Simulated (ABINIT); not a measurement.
# Run report: YAl3, optical-spectrum calculation (part 1 of 2)

System: YAl3 (Pm-3m, 4 atoms in the cell).
Method: Kohn-Sham DFT of a periodic cell, LDA-PZ, PseudoDojo NC SR LDA v0.4.1 standard, no spin polarisation (ABINIT 10.8.3).

The structure derives from a Materials Project entry.

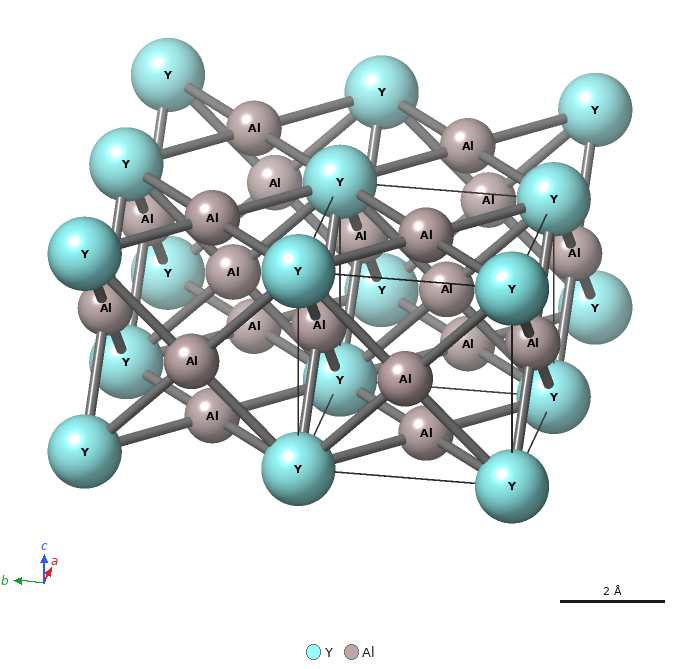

Fig. 1: The input geometry (ball-and-stick view of the cell of the calculation, repeated 2 × 2 × 1, seen at an oblique angle). An atom can appear more than once, as a periodic image.

## Input file
```
# Datasets
ndtset 3

# Pseudopotentials
pp_dirpath "./"
pseudos "Y.upf, Al.upf"

# Structure
structure "poscar:POSCAR"
natom 4
chkprim 0
chksymtnons 0
tolsym 1.0e-6

# Plane-wave basis
ecut 36.0
ecutsm 0.5

# k points
ngkpt 10 10 10
nshiftk 1
shiftk 0.5 0.5 0.5
istwfk *1

# Exchange and correlation
ixc 2

# Bands and occupations
occopt 3
tsmear 0.00367493

# SCF cycle
nstep 80

# Output
iomode 3
prteig 0
prtebands 0

# Dataset 1: ground state
nband1 14
tolvrs1 1.0e-12
prtden1 1
prtwf1 0
kptopt1 1

# Dataset 2: empty bands at fixed density
iscf2 -3
getden2 1
nband2 20
nbdbuf2 4
tolwfr2 1.0e-12
nstep2 120
prtden2 0
kptopt2 1

# Dataset 3: wave functions and velocity matrix elements in the full zone
optdriver3 8
wfk_task3 "wfk_optics_fullbz"
getwfk3 2
nband3 16
kptopt3 1
prtevk3 1
inclvkb3 2
```

## File POSCAR
```
YAl3
1.0
    4.1895385400      0.0000000000      0.0000000000
    0.0000000000      4.1895385400      0.0000000000
    0.0000000000      0.0000000000      4.1895385400
Y Al
1 3
Direct
    0.0000000000      0.0000000000      0.0000000000  Y
    0.5000000000      0.0000000000      0.5000000000  Al
    0.5000000000      0.5000000000      0.0000000000  Al
    0.0000000000      0.5000000000      0.5000000000  Al
```

## File optic.abi
```
&FILES
 ddkfile_1 = 'runo_DS3_1_EVK.nc',
 ddkfile_2 = 'runo_DS3_2_EVK.nc',
 ddkfile_3 = 'runo_DS3_3_EVK.nc',
 wfkfile = 'runo_DS3_WFK.nc'
/
&PARAMETERS
 broadening = 0.003675,
 domega = 0.002,
 maxomega = 0.8,
 scissor = 0.000000,
 tolerance = 0.002
/
&COMPUTATIONS
 num_lin_comp = 1,
 lin_comp = 11,
 num_nonlin_comp = 0
/
```

Hardware: 1 thread of Arm Neoverse V1, 24 GiB of memory available, shared host.

Command:
```bash
abinit run.abi > log 2>&1
optic optic.abi > optic.log 2>&1
```

## Output
```
.Version 10.8.3 of ABINIT
 DATASET    1 : space group Pm -3 m (#221); Bravais cP (primitive cubic)
================================================================================
 Values of the parameters that define the memory need for DATASET  1.
     intxc =       0    ionmov =       0      iscf =       7    lmnmax =       6
     lnmax =       6     mgfft =      45  mpssoang =       3    mqgrid =    3001
     natom =       4  nloc_mem =       1    nspden =       1   nspinor =       1
    nsppol =       1      nsym =      48    n1xccc =    2501    ntypat =       2
    occopt =       3   xclevel =       1
       mpw =        5154          nfft =       91125          nkpt =          35
================================================================================
================================================================================

 DATASET    2 : space group Pm -3 m (#221); Bravais cP (primitive cubic)
================================================================================
 Values of the parameters that define the memory need for DATASET  2.
     intxc =       0    ionmov =       0      iscf =      -3    lmnmax =       6
     lnmax =       6     mgfft =      45  mpssoang =       3    mqgrid =    3001
     natom =       4  nloc_mem =       1    nspden =       1   nspinor =       1
    nsppol =       1      nsym =      48    n1xccc =    2501    ntypat =       2
    occopt =       3   xclevel =       1
       mpw =        5154          nfft =       91125          nkpt =          35
================================================================================
================================================================================

 DATASET    3 : space group Pm -3 m (#221); Bravais cP (primitive cubic)
================================================================================
 Values of the parameters that define the memory need for DATASET  3.
     intxc =       0    ionmov =       0      iscf =       7    lmnmax =       6
     lnmax =       6     mgfft =      45  mpssoang =       3    mqgrid =    3001
     natom =       4  nloc_mem =       1    nspden =       1   nspinor =       1
    nsppol =       1      nsym =      48    n1xccc =    2501    ntypat =       2
    occopt =       3   xclevel =       1
       mpw =        5154          nfft =       91125          nkpt =          35
================================================================================
================================================================================

--------------------------------------------------------------------------------
------------- Echo of variables that govern the present computation ------------
--------------------------------------------------------------------------------
 -outvars: echo values of preprocessed input variables --------
            acell      1.0000000000E+00  1.0000000000E+00  1.0000000000E+00 Bohr
              amu      8.89058500E+01  2.69815390E+01
          chkprim           0
      chksymtnons           0
             ecut      3.60000000E+01 Hartree
           ecutsm      5.00000000E-01 Hartree
           getden1          0
           getden2          1
           getden3          0
           getwfk1          0
           getwfk2          0
           getwfk3          2
             iscf1          7
             iscf2         -3
             iscf3          7
              ixc           2
           jdtset        1    2    3
         kptrlatt       10    0    0      0   10    0      0    0   10
          kptrlen      7.91708043E+01
            natom           4
            nband1         14
            nband2         20
            nband3         16
           nbdbuf1          0
           nbdbuf2          4
           nbdbuf3          0
           ndtset           3
            ngfft          45      45      45
             nkpt          35
            nstep1         80
            nstep2        120
            nstep3         80
             nsym          48
           ntypat           2
           occopt           3
        optdriver1          0
        optdriver2          0
        optdriver3          8
           prtden1          1
           prtden2          0
           prtden3          1
        prtebands           0
           prteig           0
           prtevk1          0
           prtevk2          0
           prtevk3          1
            prtwf1          0
            prtwf2          1
            prtwf3          1
            rprim      7.9170804345E+00  0.0000000000E+00  0.0000000000E+00
                       0.0000000000E+00  7.9170804345E+00  0.0000000000E+00
                       0.0000000000E+00  0.0000000000E+00  7.9170804345E+00
           shiftk      5.00000000E-01  5.00000000E-01  5.00000000E-01
          spgroup         221
           tolsym      1.00000000E-06
           tolvrs1     1.00000000E-12
           tolvrs2     0.00000000E+00
           tolvrs3     0.00000000E+00
           tolwfr1     0.00000000E+00
           tolwfr2     1.00000000E-12
           tolwfr3     0.00000000E+00
           tsmear      3.67493000E-03 Hartree
            typat      1  2  2  2
         wfk_task1          0
         wfk_task2          0
         wfk_task3          7
           xangst      0.0000000000E+00  0.0000000000E+00  0.0000000000E+00
                       2.0947692700E+00  0.0000000000E+00  2.0947692700E+00
                       2.0947692700E+00  2.0947692700E+00  0.0000000000E+00
                       0.0000000000E+00  2.0947692700E+00  2.0947692700E+00
            xcart      0.0000000000E+00  0.0000000000E+00  0.0000000000E+00
                       3.9585402173E+00  0.0000000000E+00  3.9585402173E+00
                       3.9585402173E+00  3.9585402173E+00  0.0000000000E+00
                       0.0000000000E+00  3.9585402173E+00  3.9585402173E+00
             xred      0.0000000000E+00  0.0000000000E+00  0.0000000000E+00
                       5.0000000000E-01  0.0000000000E+00  5.0000000000E-01
                       5.0000000000E-01  5.0000000000E-01  0.0000000000E+00
                       0.0000000000E+00  5.0000000000E-01  5.0000000000E-01
            znucl       39.00000   13.00000

================================================================================

 chkinp: Checking input parameters for consistency, jdtset=   1.

 chkinp: Checking input parameters for consistency, jdtset=   2.

 chkinp: Checking input parameters for consistency, jdtset=   3.

================================================================================
== DATASET  1 ==================================================================

--- !DatasetInfo
iteration_state: {dtset: 1, }
dimensions: {natom: 4, nkpt: 35, mband: 14, nsppol: 1, nspinor: 1, nspden: 1, mpw: 5154, }
cutoff_energies: {ecut:  36.0, pawecutdg:  -1.0, }
electrons: {nelect:   2.00000000E+01, charge:   0.00000000E+00, occopt:   3.00000000E+00, tsmear:   3.67493000E-03, }
meta: {optdriver: 0, ionmov: 0, optcell: 0, iscf: 7, paral_kgb: 0, }
...

 Exchange-correlation functional for the present dataset will be:
  LDA: Perdew-Zunger-Ceperley-Alder - ixc=2
  J.P.Perdew and A.Zunger, PRB 23, 5048 (1981)

 Real(R)+Recip(G) space primitive vectors, cartesian coordinates (Bohr,Bohr^-1):
 R(1)=  7.9170804  0.0000000  0.0000000  G(1)=  0.1263092  0.0000000  0.0000000
 R(2)=  0.0000000  7.9170804  0.0000000  G(2)=  0.0000000  0.1263092  0.0000000
 R(3)=  0.0000000  0.0000000  7.9170804  G(3)=  0.0000000  0.0000000  0.1263092
 Unit cell volume ucvol=  4.9624389E+02 bohr^3
 Angles (23,13,12)=  9.00000000E+01  9.00000000E+01  9.00000000E+01 degrees

 getcut: wavevector=  0.0000  0.0000  0.0000  ngfft=  45  45  45
         ecut(hartree)=     36.000   => boxcut(ratio)=   2.05765

--- Pseudopotential description ------------------------------------------------
- pspini: atom type   1  psp file is ./Y.upf
  39.00000  11.00000  180309                  znucl, zion, pspdat
12 -1012 2 -1 1724                            pspcod,pspxc,lmax,lloc,mmax
     nproj     2     2     2

- pspini: atom type   2  psp file is ./Al.upf
  13.00000   3.00000  180309                  znucl, zion, pspdat
12 -1012 2 -1 1854                            pspcod,pspxc,lmax,lloc,mmax
     nproj     2     2     2

   4.04306090E+02                                ecore*ucvol(ha*bohr**3)
--------------------------------------------------------------------------------

================================================================================

--- !BeginCycle
iteration_state: {dtset: 1, }
solver: {iscf: 7, nstep: 80, nline: 4, wfoptalg: 0, }
tolerances: {tolvrs: 1.00E-12, }
...

     iter   Etot(hartree)      deltaE(h)  residm     vres2
 ETOT  1  -47.993868505771    -4.799E+01 5.714E-02 4.779E+01
 ETOT  2  -48.017666537845    -2.380E-02 9.225E-03 4.449E+00
 ETOT  3  -48.017982083334    -3.155E-04 5.874E-03 1.196E+00
 ETOT  4  -48.018109568314    -1.275E-04 1.814E-03 3.113E-02
 ETOT  5  -48.018113034378    -3.466E-06 7.536E-04 1.770E-03
 ETOT  6  -48.018113231524    -1.971E-07 4.881E-04 2.195E-06
 ETOT  7  -48.018113231969    -4.449E-10 6.825E-04 1.373E-06
 ETOT  8  -48.018113232109    -1.402E-10 3.358E-04 1.883E-08
 ETOT  9  -48.018113232114    -5.180E-12 4.377E-04 2.417E-11
 ETOT 10  -48.018113232116    -2.537E-12 1.806E-04 1.496E-13

 At SCF step   10       vres2   =  1.50E-13 < tolvrs=  1.00E-12 =>converged.

 Cartesian components of stress tensor (hartree/bohr^3)
  sigma(1 1)=  1.64282422E-05  sigma(3 2)=  0.00000000E+00
  sigma(2 2)=  1.64282422E-05  sigma(3 1)=  0.00000000E+00
  sigma(3 3)=  1.64282422E-05  sigma(2 1)=  0.00000000E+00
```

The ABINIT run behind this (4 atoms in its input) needed 5 min of wall time on one thread of Arm Neoverse V1. The machine was shared with other jobs.
